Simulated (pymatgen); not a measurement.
# InSe: X-ray powder diffraction

InSe is trigonal, space group R3m (No. 160). This is a computed pattern, not a measured one: kinematic X-ray intensities for Cu Kα radiation (1.5418 Å) from 5° to 65°, with B factors of 0.9 to 1.1 Å² and neutral spherical atoms. Lines under 0.5 % of the strongest are left out.

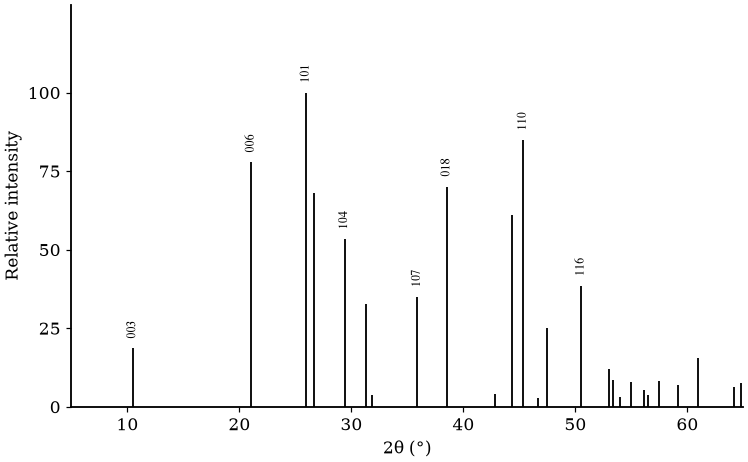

**Which spacing of lattice planes gives the strongest line?** d = λ / (2 sin θ) = 1.5418 / (2 × sin 12.980°) = 3.432 Å; the planes are (101).

**(110) stands at 45.34° and (006) at 21.05°. What are a and c of this trigonal cell?** (110) gives a = d√(4(h² + hk + k²)/3) = 2.000 × 2.000 = 4.00 Å; (006) gives c = 6d = 6 × 4.220 = 25.32 Å.

**Where would the line at 26.68° stand with Co Kα radiation (1.79026 Å)?** The spacing stays at 3.341 Å, so sin θ = 1.79026 / (2 × 3.341) = 0.2679 and 2θ = 31.1°.

Measured cost: 1.5 s on 1 thread of Arm Neoverse V1, shared host (pymatgen, X-ray powder pattern, InSe).
